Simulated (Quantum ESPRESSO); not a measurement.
YNiI: projected density-of-states run (part 1 of 3)

System: YNiI (3 atoms in the cell).
Method: Kohn-Sham DFT of a periodic cell, rPW86PBE with rVV10, JTH 2.0 PBE, spin-polarised (Quantum ESPRESSO 7.5).

The structure was made by swapping elements on the sites of another compound; it need not be a known phase.

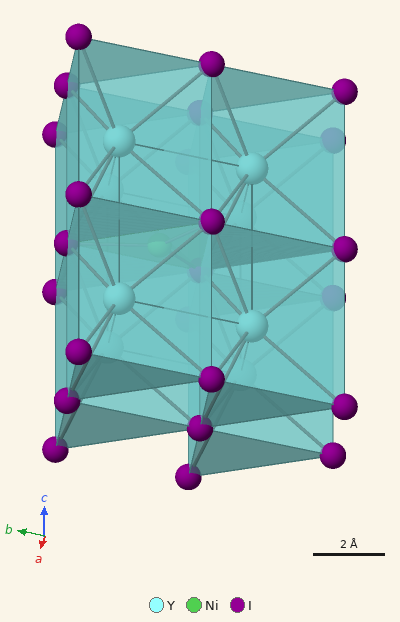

The structure as given in the input (polyhedral view of the cell of the calculation, seen at an oblique angle; polyhedra are completed across the faces of the cell). An atom can appear more than once, as a periodic image.

Key numbers

- outcome: converged
- space group (tolerance 0.01 Å): P-6m2 (187)
- electrons treated: 36
- free energy: −14954.3446 eV
- Fermi energy: 9.657 eV
- gap on the k-point mesh: none (metallic)
- net moment of the cell: 0.00 μB
- integrated absolute moment: 0.00 μB
- pressure: −9.00 GPa
- largest force (length of the vector): under 0.001 eV/Å
- hardware: 1 thread of Intel Xeon (Granite Rapids), 16 GiB of memory available, shared host
- wall time: 4.4 min
- peak memory: 0.35 GiB

Remarks

Further notes kept with the run: potentials made for another functional. Notes on the run: negative rho. Points of doubt noted for this run: potentials made for another functional. The cell is under a tension of 9.0 GPa at this level, so it is not at its equilibrium volume.

Input
```
&CONTROL
  calculation = 'scf'
  prefix = 'pwscf'
  outdir = './tmp'
  pseudo_dir = './pseudo'
  tprnfor = .true.
  tstress = .true.
  disk_io = 'low'
/
&SYSTEM
  ibrav = 0
  nat = 3
  ntyp = 3
  ecutwfc = 50
  ecutrho = 300
  nbnd = 29
  input_dft = 'rvv10'
  occupations = 'smearing'
  smearing = 'fd'
  degauss = 0.00734986
  nspin = 2
  starting_magnetization(1) = 0
  starting_magnetization(2) = 0.0556
  starting_magnetization(3) = 0
/
&ELECTRONS
  conv_thr = 6d-10
  electron_maxstep = 120
  mixing_beta = 0.3
/
ATOMIC_SPECIES
Y     88.9058 Y.GGA_PBE-JTH.UPF
Ni    58.6934 Ni.GGA_PBE-JTH.UPF
I    126.9045 I.GGA_PBE-JTH.UPF
CELL_PARAMETERS angstrom
   4.5597633400    0.0000000000    0.0000000000
  -2.2798816700    3.9488708900    0.0000000000
   0.0000000000    0.0000000000    4.6941196200
ATOMIC_POSITIONS crystal
Y      0.0000000000    0.0000000000    0.0000000000
Ni     0.3333333300    0.6666666700    0.5000000000
I      0.6666666700    0.3333333300    0.5000000000
K_POINTS automatic
7 7 6 0 0 0
```

File nscf.in
```
&CONTROL
  calculation = 'nscf'
  prefix = 'pwscf'
  outdir = './tmp'
  pseudo_dir = './pseudo'
  disk_io = 'low'
/
&SYSTEM
  ibrav = 0
  nat = 3
  ntyp = 3
  ecutwfc = 50
  ecutrho = 300
  nbnd = 29
  input_dft = 'rvv10'
  occupations = 'tetrahedra_opt'
  nspin = 2
  starting_magnetization(1) = 0
  starting_magnetization(2) = 0.0556
  starting_magnetization(3) = 0
/
&ELECTRONS
  conv_thr = 1d-08
  electron_maxstep = 120
  mixing_beta = 0.3
/
ATOMIC_SPECIES
Y     88.9058 Y.GGA_PBE-JTH.UPF
Ni    58.6934 Ni.GGA_PBE-JTH.UPF
I    126.9045 I.GGA_PBE-JTH.UPF
CELL_PARAMETERS angstrom
   4.5597633400    0.0000000000    0.0000000000
  -2.2798816700    3.9488708900    0.0000000000
   0.0000000000    0.0000000000    4.6941196200
ATOMIC_POSITIONS crystal
Y      0.0000000000    0.0000000000    0.0000000000
Ni     0.3333333300    0.6666666700    0.5000000000
I      0.6666666700    0.3333333300    0.5000000000
K_POINTS automatic
11 11 9 0 0 0
```

File projwfc.in
```
&PROJWFC
  prefix = 'pwscf'
  outdir = './tmp'
  filpdos = 'p'
  Emin = -5
  Emax = 20
  DeltaE = 0.05
/
```

Launched with:
```bash
OMP_NUM_THREADS=1 pw.x -in pw.in > pw.out
OMP_NUM_THREADS=1 pw.x -in nscf.in > nscf.out
OMP_NUM_THREADS=1 projwfc.x -in projwfc.in > projwfc.out
```

What the program printed
```
This program is part of the open-source Quantum ESPRESSO suite
     for quantum simulation of materials; please cite
         "P. Giannozzi et al., J. Phys.:Condens. Matter 21 395502 (2009);
         "P. Giannozzi et al., J. Phys.:Condens. Matter 29 465901 (2017);
         "P. Giannozzi et al., J. Chem. Phys. 152 154105 (2020);
          URL
     in publications or presentations arising from this work. More details at

     file Y.GGA_PBE-JTH.UPF: wavefunction(s)  5S 5P 4D 0D renormalized
     file Ni.GGA_PBE-JTH.UPF: wavefunction(s)  3P 0P 3D 0D renormalized
     file I.GGA_PBE-JTH.UPF: wavefunction(s)  0S 0P renormalized

     IMPORTANT: XC functional enforced from input :
     Exchange-correlation= RVV10
                           (   1   4  13   4  26   0   0)
     Any further DFT definition will be discarded
     Please, verify this is what you really want

     Message from routine setup:
     using ibrav=0 with symmetry is DISCOURAGED, use correct ibrav instead

     G-vector sticks info
     --------------------
     sticks:   dense  smooth     PW     G-vecs:    dense   smooth      PW
     Sum        1531    1027    301                50047    27225    4245

     Using Slab Decomposition

     bravais-lattice index     =            0
     lattice parameter (alat)  =       8.6167  a.u.
     unit-cell volume          =     570.3822 (a.u.)^3
     number of atoms/cell      =            3
     number of atomic types    =            3
     number of electrons       =        36.00
     number of Kohn-Sham states=           29
     kinetic-energy cutoff     =      50.0000  Ry
     charge density cutoff     =     300.0000  Ry
     scf convergence threshold =      6.0E-10
     mixing beta               =       0.3000
     number of iterations used =            8  plain     mixing
     Exchange-correlation= RVV10
                           (   1   4  13   4  26   0   0)

     celldm(1)=   8.616704  celldm(2)=   0.000000  celldm(3)=   0.000000
     celldm(4)=   0.000000  celldm(5)=   0.000000  celldm(6)=   0.000000

     crystal axes: (cart. coord. in units of alat)
               a(1) = (   1.000000   0.000000   0.000000 )
               a(2) = (  -0.500000   0.866025   0.000000 )
               a(3) = (   0.000000   0.000000   1.029466 )

     reciprocal axes: (cart. coord. in units 2 pi/alat)
               b(1) = (  1.000000  0.577350 -0.000000 )
               b(2) = (  0.000000  1.154701  0.000000 )
               b(3) = (  0.000000 -0.000000  0.971378 )

     PseudoPot. # 1 for Y  read from file:
     Y.GGA_PBE-JTH.UPF
     Pseudo is Projector augmented-wave + core cor, Zval = 11.0
     Generated using ATOMPAW code
     Shape of augmentation charge: BESSEL
     Using radial grid of 1070 points,  6 beta functions with:
                l(1) =   0
                l(2) =   0
                l(3) =   1
                l(4) =   1
                l(5) =   2
                l(6) =   2
     Q(r) pseudized with 0 coefficients

     PseudoPot. # 2 for Ni read from file:
     Ni.GGA_PBE-JTH.UPF
     Pseudo is Projector augmented-wave + core cor, Zval = 18.0
     Generated using ATOMPAW code
     Shape of augmentation charge: SINC**2
     Using radial grid of 1044 points,  6 beta functions with:
                l(1) =   0
                l(2) =   0
                l(3) =   1
                l(4) =   1
                l(5) =   2
                l(6) =   2
     Q(r) pseudized with 0 coefficients

     PseudoPot. # 3 for I  read from file:
     I.GGA_PBE-JTH.UPF
     Pseudo is Projector augmented-wave + core cor, Zval =  7.0
     Generated using ATOMPAW code
     Shape of augmentation charge: SINC**2
     Using radial grid of 1095 points,  4 beta functions with:
                l(1) =   0
                l(2) =   0
                l(3) =   1
                l(4) =   1
     Q(r) pseudized with 0 coefficients

     atomic species   valence    mass     pseudopotential
     Y                11.00    88.90580     Y ( 1.00)
     Ni               18.00    58.69340     Ni( 1.00)
     I                 7.00   126.90450     I ( 1.00)

     Starting magnetic structure
     atomic species   magnetization
     Y               0.000
     Ni              0.056
     I               0.000

     12 Sym. Ops. (no inversion) found

   Cartesian axes

     site n.     atom                  positions (alat units)
         1        Y      tau(   1) = (   0.0000000   0.0000000   0.0000000  )
         2        Ni     tau(   2) = (  -0.0000000   0.5773503   0.5147328  )
         3        I      tau(   3) = (   0.5000000   0.2886751   0.5147328  )

     number of k points=    32  Fermi-Dirac smearing, width (Ry)=  0.0073
                       cart. coord. in units 2pi/alat
        k(    1) = (   0.0000000   0.0000000   0.0000000), wk =   0.0034014
        k(    2) = (   0.0000000   0.0000000   0.1618963), wk =   0.0068027
        k(    3) = (   0.0000000   0.0000000   0.3237926), wk =   0.0068027
        k(    4) = (   0.0000000   0.0000000  -0.4856889), wk =   0.0034014
        k(    5) = (   0.0000000   0.1649572   0.0000000), wk =   0.0204082
        k(    6) = (   0.0000000   0.1649572   0.1618963), wk =   0.0408163
        k(    7) = (   0.0000000   0.1649572   0.3237926), wk =   0.0408163
        k(    8) = (   0.0000000   0.1649572  -0.4856889), wk =   0.0204082
        k(    9) = (   0.0000000   0.3299144   0.0000000), wk =   0.0204082
        k(   10) = (   0.0000000   0.3299144   0.1618963), wk =   0.0408163
        k(   11) = (   0.0000000   0.3299144   0.3237926), wk =   0.0408163
        k(   12) = (   0.0000000   0.3299144  -0.4856889), wk =   0.0204082
        k(   13) = (   0.0000000   0.4948717   0.0000000), wk =   0.0204082
        k(   14) = (   0.0000000   0.4948717   0.1618963), wk =   0.0408163
        k(   15) = (   0.0000000   0.4948717   0.3237926), wk =   0.0408163
        k(   16) = (   0.0000000   0.4948717  -0.4856889), wk =   0.0204082
        k(   17) = (   0.1428571   0.2474358   0.0000000), wk =   0.0204082
        k(   18) = (   0.1428571   0.2474358   0.1618963), wk =   0.0408163
        k(   19) = (   0.1428571   0.2474358   0.3237926), wk =   0.0408163
        k(   20) = (   0.1428571   0.2474358  -0.4856889), wk =   0.0204082
        k(   21) = (   0.1428571   0.4123930   0.0000000), wk =   0.0408163
        k(   22) = (   0.1428571   0.4123930   0.1618963), wk =   0.0816327
        k(   23) = (   0.1428571   0.4123930   0.3237926), wk =   0.0816327
        k(   24) = (   0.1428571   0.4123930  -0.4856889), wk =   0.0408163
        k(   25) = (   0.1428571   0.5773503   0.0000000), wk =   0.0204082
        k(   26) = (   0.1428571   0.5773503   0.1618963), wk =   0.0408163
        k(   27) = (   0.1428571   0.5773503   0.3237926), wk =   0.0408163
        k(   28) = (   0.1428571   0.5773503  -0.4856889), wk =   0.0204082
        k(   29) = (   0.2857143   0.4948717   0.0000000), wk =   0.0204082
        k(   30) = (   0.2857143   0.4948717   0.1618963), wk =   0.0408163
        k(   31) = (   0.2857143   0.4948717   0.3237926), wk =   0.0408163
        k(   32) = (   0.2857143   0.4948717  -0.4856889), wk =   0.0204082

     Dense  grid:    50047 G-vectors     FFT dimensions: (  48,  48,  50)

     Smooth grid:    27225 G-vectors     FFT dimensions: (  40,  40,  40)

     Check: negative core charge=   -0.000003
     Generating pointlists ...
     new r_m :   0.3191 (alat units)  2.7493 (a.u.) for type    1
     new r_m :   0.2382 (alat units)  2.0521 (a.u.) for type    2
     new r_m :   0.2382 (alat units)  2.0521 (a.u.) for type    3

     Initial potential from superposition of free atoms

     starting charge      35.9956, renormalised to      36.0000

     negative rho (up, down):  1.914E-03 1.937E-03

Carrying out rVV10 run using the following parameters:
Nqs =      20    Nr_points =    1024   r_max =   100.000
b_value =  6.30000    beta =  0.00901
     q_mesh =  0.00010000  0.00030000  0.00058939  0.00100810
               0.00161396  0.00249058  0.00375900  0.00559430
               0.00824984  0.01209221  0.01765183  0.02569619
               0.03733578  0.05417739  0.07854596  0.11380545
               0.16482331  0.23864234  0.34545298  0.50000000

Gradients computed in Reciprocal space

     Starting wfcs are   44 randomized atomic wfcs

     Self-consistent Calculation

     iteration #  1     ecut=    50.00 Ry     beta= 0.30
     Davidson diagonalization with overlap
     ethr =  1.00E-02,  avg # of iterations =  4.9

     negative rho (up, down):  1.737E-03 1.760E-03

     total energy              =   -1098.58291070 Ry
     estimated scf accuracy    <       1.41922479 Ry

     total magnetization       =     0.07 Bohr mag/cell
     absolute magnetization    =     0.11 Bohr mag/cell

     iteration #  2     ecut=    50.00 Ry     beta= 0.30
     Davidson diagonalization with overlap
     ethr =  3.94E-03,  avg # of iterations =  2.1

     negative rho (up, down):  1.740E-03 1.765E-03

     total energy              =   -1096.64631530 Ry
     estimated scf accuracy    <      33.09314659 Ry

     total magnetization       =     0.38 Bohr mag/cell
     absolute magnetization    =     0.64 Bohr mag/cell

     iteration #  3     ecut=    50.00 Ry     beta= 0.30
     Davidson diagonalization with overlap
     ethr =  3.94E-03,  avg # of iterations =  2.0

     negative rho (up, down):  1.703E-03 1.726E-03

     total energy              =   -1099.18602999 Ry
     estimated scf accuracy    <       0.64655112 Ry

     total magnetization       =     0.07 Bohr mag/cell
     absolute magnetization    =     0.12 Bohr mag/cell

     iteration #  4     ecut=    50.00 Ry     beta= 0.30
     Davidson diagonalization with overlap
     ethr =  1.80E-03,  avg # of iterations =  1.0

     negative rho (up, down):  1.665E-03 1.682E-03

     total energy              =   -1099.10616401 Ry
     estimated scf accuracy    <       0.50560301 Ry

     total magnetization       =     0.06 Bohr mag/cell
     absolute magnetization    =     0.12 Bohr mag/cell

     iteration #  5     ecut=    50.00 Ry     beta= 0.30
     Davidson diagonalization with overlap
     ethr =  1.40E-03,  avg # of iterations =  1.0

     negative rho (up, down):  1.666E-03 1.677E-03

     total energy              =   -1099.11989130 Ry
     estimated scf accuracy    <       0.05627521 Ry

     total magnetization       =     0.06 Bohr mag/cell
     absolute magnetization    =     0.12 Bohr mag/cell

     iteration #  6     ecut=    50.00 Ry     beta= 0.30
     Davidson diagonalization with overlap
     ethr =  1.56E-04,  avg # of iterations =  1.2

     negative rho (up, down):  1.657E-03 1.662E-03

     total energy              =   -1099.12320802 Ry
     estimated scf accuracy    <       0.00258694 Ry

     total magnetization       =     0.04 Bohr mag/cell
     absolute magnetization    =     0.10 Bohr mag/cell

     iteration #  7     ecut=    50.00 Ry     beta= 0.30
     Davidson diagonalization with overlap
     ethr =  7.19E-06,  avg # of iterations =  4.8

     negative rho (up, down):  1.652E-03 1.653E-03

     total energy              =   -1099.12405580 Ry
     estimated scf accuracy    <       0.00025352 Ry

     total magnetization       =     0.02 Bohr mag/cell
     absolute magnetization    =     0.06 Bohr mag/cell

     iteration #  8     ecut=    50.00 Ry     beta= 0.30
     Davidson diagonalization with overlap
     c_bands:  1 eigenvalues not converged
     ethr =  7.04E-07,  avg # of iterations =  2.6

     negative rho (up, down):  1.635E-03 1.633E-03

     total energy              =   -1099.12410065 Ry
     estimated scf accuracy    <       0.00030928 Ry

     total magnetization       =     0.01 Bohr mag/cell
     absolute magnetization    =     0.05 Bohr mag/cell

     iteration #  9     ecut=    50.00 Ry     beta= 0.30
     Davidson diagonalization with overlap
     ethr =  7.04E-07,  avg # of iterations =  1.5

     negative rho (up, down):  1.635E-03 1.632E-03

     total energy              =   -1099.12404686 Ry
     estimated scf accuracy    <       0.00025869 Ry

     total magnetization       =     0.00 Bohr mag/cell
     absolute magnetization    =     0.03 Bohr mag/cell
```
